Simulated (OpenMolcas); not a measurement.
Run report: Br⁶⁺, multiconfigurational calculation

Br⁶⁺. Computed at this level: state-averaged CASSCF, active space 1 electron in the shells 4s 4p, basis ANO-R1, X2C scalar Hamiltonian, spin-orbit coupling by RASSI with atomic mean-field integrals (OpenMolcas).

Input file:
```
&GATEWAY
Coord
1

Br 0.0 0.0 0.0
Basis=ANO-R1
Group=XYZ
NoMove
AngMom=0.0 0.0 0.0
AMFI
&SEWARD
&RASSCF
FileOrb=start.orb
Symmetry=1
Spin=2
nActEl=1 0 0
Inactive=8 6
Ras2=1 3
CIRoot=1 1 1
SDav=1
CIMx=300
Iter=120 100
PrWF=0.3
OrbListing=Nothing
MaxOrb=0
Atom
>>> COPY $Project.JobIph JOB001
&RASSCF
FileOrb=start.orb
Symmetry=2
Spin=2
nActEl=1 0 0
Inactive=8 6
Ras2=1 3
CIRoot=3 3 1
SDav=3
CIMx=300
Iter=120 100
PrWF=0.3
OrbListing=Nothing
MaxOrb=0
Atom
>>> COPY $Project.JobIph JOB002
&RASSI
NrOfJobIphs=2 1 3
1
1 2 3
IphNames
JOB001
JOB002
EJob
SpinOrbit
DIPRint=1.0
SOCoupling=1000.0
Subsets=2
MEES
Property=10
'ANGMOM' 1 'ANGMOM' 2 'ANGMOM' 3 'MLTPL  1' 1 'MLTPL  1' 2 'MLTPL  1' 3
'AMFI' 1 'AMFI' 2 'AMFI' 3 'MLTPL  2' 6
SOProperty=3
'ANGMOM' 1 'ANGMOM' 2 'ANGMOM' 3
```

The file start.orb holds starting orbitals from an earlier step. A driver script formed the levels outside the program, from RASSI's spin-orbit matrix and the active-space energies, averaged over the components of each term or state.

Hardware: 1 CPU thread, shared host.

The program's output (extracts):
```
--- SEWARD ---
Basis set label: BR.ANO-R...5S4P3D1F.

      Electronic valence basis set:
      ------------------
      Associated Effective Charge  35.000000 au
      Associated Actual Charge     35.000000 au
      Nuclear Model: Finite nucleus - Gaussian distribution
        Gaussian exponent, Xi/bohr**(-2):  2.43055E+08

      Shell  nPrim  nBasis  Cartesian Spherical Contaminant
         s      21       5        X
         p      15       4        X
         d       9       3                 X
         f       7       1                 X
                  Relativistic X2C integrals
                  Atomic mean-field integrals
--- RASSCF ---
Wave function specifications:
      -----------------------------

      Number of closed shell electrons          28
      Number of electrons in active shells       1
      Max number of holes in RAS1 space          0
      Max nr of electrons in RAS3 space          0
      Number of inactive orbitals               14
      Number of active orbitals                  4
      Number of secondary orbitals              21
      Spin quantum number                      0.5
      State symmetry                             1
Orbital specifications:
      -----------------------

      Symmetry species                           1   2
                                                ag  au
      Frozen orbitals                            0   0
      Inactive orbitals                          8   6
      Active orbitals                            1   3
      RAS1 orbitals                              0   0
      RAS2 orbitals                              1   3
      RAS3 orbitals                              0   0
      Secondary orbitals                        11  10
      Deleted orbitals                           0   0
      Number of basis functions                 20  19
      Number of CSFs                             1
      Number of root(s) required                 1
      Iter CI   SX   CI       RASSCF       Energy    max ROT     max BLB   max BLB  Level Ln srch  Step   QN
          iter iter root      energy       change     param      element    value   shift minimum  type update
 Nr of preliminary CI iterations:   1
 ###############################################################################
 ###############################################################################
 ###                                                                         ###
 ###                                                                         ###
 ###    WARNING: Problems in orbital optimization.                           ###
 ###                                                                         ###
 ###                                                                         ###
 ###############################################################################
 ###############################################################################
  Warning: In symmetry  2, orbital p=   7 has diagonal density matrix element D(p,p) close to zero. D(p,p)=  0.000000E+00
  Warning: In symmetry  2, orbital p=   8 has diagonal density matrix element D(p,p) close to zero. D(p,p)=  0.000000E+00
        ...
  Warning: In symmetry  2, orbital p=   7 has diagonal density matrix element D(p,p) close to zero. D(p,p)=  0.000000E+00
  Warning: In symmetry  2, orbital p=   8 has diagonal density matrix element D(p,p) close to zero. D(p,p)=  0.000000E+00
  Warning: In symmetry  2, orbital p=   9 has diagonal density matrix element D(p,p) close to zero. D(p,p)=  0.000000E+00
        4   1    1    1  -595.04340964   -2.27E-12   0.00E+00    4  16 1 -4.22E-08   0.50   0.00    SX    NO
      Convergence after  4 iterations
        5   1    1    1  -595.04340964    9.09E-13   0.00E+00    4  16 1 -4.22E-08   0.50   0.00    SX    NO
      Natural orbitals and occupation numbers for root  1
      sym 1:   1.000000
      sym 2:   0.000000   0.000000   0.000000
::    RASSCF root number  1 Total energy:  -2595.04340964
--- RASSCF ---
Wave function specifications:
      -----------------------------

      Number of closed shell electrons          28
      Number of electrons in active shells       1
      Max number of holes in RAS1 space          0
      Max nr of electrons in RAS3 space          0
      Number of inactive orbitals               14
      Number of active orbitals                  4
      Number of secondary orbitals              21
      Spin quantum number                      0.5
      State symmetry                             2
Orbital specifications:
      -----------------------

      Symmetry species                           1   2
                                                ag  au
      Frozen orbitals                            0   0
      Inactive orbitals                          8   6
      Active orbitals                            1   3
      RAS1 orbitals                              0   0
      RAS2 orbitals                              1   3
      RAS3 orbitals                              0   0
      Secondary orbitals                        11  10
      Deleted orbitals                           0   0
      Number of basis functions                 20  19
      Number of CSFs                             3
      Number of root(s) required                 3
      Iter CI   SX   CI       RASSCF       Energy    max ROT     max BLB   max BLB  Level Ln srch  Step   QN
          iter iter root      energy       change     param      element    value   shift minimum  type update
 Nr of preliminary CI iterations:   1
 ###############################################################################
 ###############################################################################
 ###                                                                         ###
 ###                                                                         ###
 ###    WARNING: Problems in orbital optimization.                           ###
 ###                                                                         ###
 ###                                                                         ###
 ###############################################################################
 ###############################################################################
  Warning: In symmetry  1, orbital p=   9 has diagonal density matrix element D(p,p) close to zero. D(p,p)=  0.000000E+00
      Total energies have been shifted. Add                -2000.00 au
        ...
 ###############################################################################
 ###############################################################################
  Warning: In symmetry  1, orbital p=   9 has diagonal density matrix element D(p,p) close to zero. D(p,p)=  0.000000E+00
        4   1    1    0  -594.49714212    1.36E-12   0.00E+00    4  16 1 -2.32E-08   0.50   0.00    SX    NO
      Convergence after  4 iterations
        5   1    1    0  -594.49714212    1.36E-12   0.00E+00    4  16 1 -2.32E-08   0.50   0.00    SX    NO
      Natural orbitals and occupation numbers for root  1
      sym 1:   0.000000
      sym 2:   0.000000   1.000000   0.000000
      Natural orbitals and occupation numbers for root  2
      sym 1:   0.000000
      sym 2:   1.000000   0.000000   0.000000
      Natural orbitals and occupation numbers for root  3
      sym 1:   0.000000
      sym 2:   0.000000   0.000000   1.000000
::    RASSCF root number  1 Total energy:  -2594.49714212
::    RASSCF root number  2 Total energy:  -2594.49714212
::    RASSCF root number  3 Total energy:  -2594.49714212
--- RASSI ---
SPIN-FREE ENERGIES:
  (Shifted by EMIN (a.u.) =      -2595.0434096444)

 SF State       Relative EMIN(au)   Rel lowest level(eV)    D:o, cm**(-1)      L_eff

     1             0.0000000000        0.0000000000              0.0000         0.0
     2             0.5462675231       14.8646965635         119891.8632         1.0
     3             0.5462675231       14.8646965635         119891.8632         1.0
     4             0.5462675231       14.8646965635         119891.8632         1.0
     Dipole printing threshold changed to   1.00000000E+00

++ Dipole transition strengths (spin-free states):
   -----------------------------------------------
     for osc. strength at least  1.00000000E+00

  ( Max oscillator strength is only   0.32191128611730413      )
--
Eigenvalues of complex Hamiltonian:
   -----------------------------------
  (Shifted by EMIN (a.u.) =      -2595.0434096444)

 SO State       Relative EMIN(au)   Rel lowest level(eV)    D:o, cm**(-1)     J-value

     1             0.0000000000        0.0000000000              0.0000         0.4
     2             0.0000000000        0.0000000000              0.0000         0.4
     3             0.5265852920       14.3291157708         115572.1128         0.4
     4             0.5265852920       14.3291157708         115572.1128         0.4
     5             0.5561086386       15.1324869599         122051.7385         1.4
     6             0.5561086386       15.1324869599         122051.7385         1.4
     7             0.5561086386       15.1324869599         122051.7385         0.8
     8             0.5561086386       15.1324869599         122051.7385         0.8
Weights of the five most important spin-orbit-free states for each spin-orbit state.

 SO State  Total energy (au)           Spin-free states, spin, and weights
 -------------------------------------------------------------------------------------------------------
    1         0.000000       1 0.5  1.0000    4 0.5  0.0000    3 0.5  0.0000    2 0.5  0.0000
    2         0.000000       1 0.5  1.0000    4 0.5  0.0000    3 0.5  0.0000    2 0.5  0.0000
    3         0.526585       4 0.5  0.3333    3 0.5  0.3333    2 0.5  0.3333    1 0.5  0.0000
    4         0.526585       4 0.5  0.3333    3 0.5  0.3333    2 0.5  0.3333    1 0.5  0.0000
    5         0.556109       4 0.5  0.6667    3 0.5  0.1667    2 0.5  0.1667    1 0.5  0.0000
    6         0.556109       4 0.5  0.6667    3 0.5  0.1667    2 0.5  0.1667    1 0.5  0.0000
    7         0.556109       3 0.5  0.5000    2 0.5  0.5000    4 0.5  0.0000    1 0.5  0.0000
    8         0.556109       3 0.5  0.5000    2 0.5  0.5000    4 0.5  0.0000    1 0.5  0.0000
 -------------------------------------------------------------------------------------------------------
```

Spin-orbit levels, grouped by J and assigned:

| Configuration | Level | E (cm⁻¹) | LS purity (%) | Landé g |
| --- | --- | --- | --- | --- |
| 4s | ²S₁/₂ | 0 | 100 | 2.002 |
| 4p | ²P°₁/₂ | 115,600 | 100 | 0.666 |
| 4p | ²P°₃/₂ | 122,100 | 100 | 1.334 |

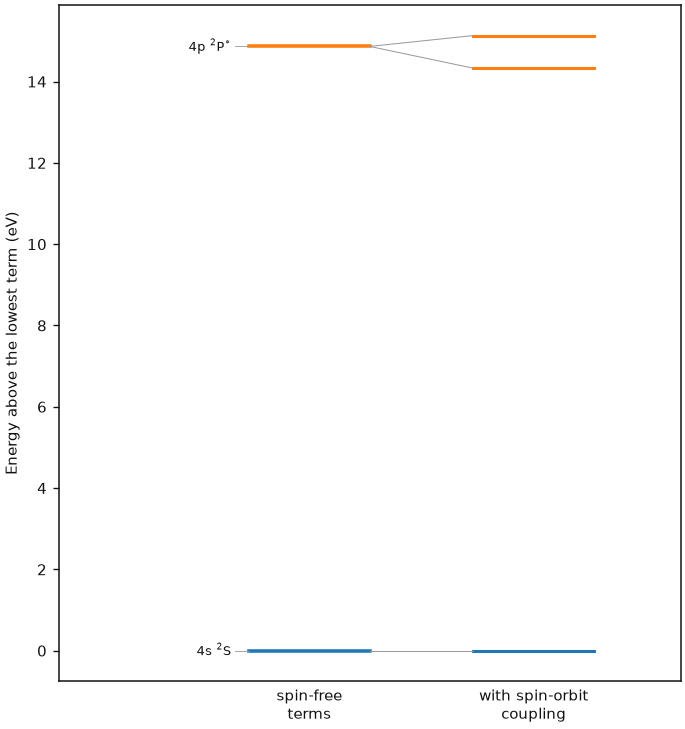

**Figure 1.** Terms of Br VII (Br⁶⁺) without and with spin-orbit coupling; the J values are left off. 4s ²S (at 0) gives the one level J = 1/2; 4p ²P° (at 14.9 eV) splits over 0.803 eV into J = 1/2, 3/2 from the bottom up (normal). The ground level lies 0 below the lowest term.

Results in brief:

```
                                 quantity                    value
                                  outcome                converged
                             lowest level                 4s ²S₁/₂
                      first excited level  4p ²P°₁/₂, 115,572 cm⁻¹
      energy of the lowest spin-free term      −2595.04341 hartree
    energy of the lowest spin-orbit level      −2595.04341 hartree
largest spread among components of a term                 0.0 cm⁻¹
                                wall time                    6.1 s
```

Notes:

Caveats: small basis contracted for the neutral atom, rough for a high charge.
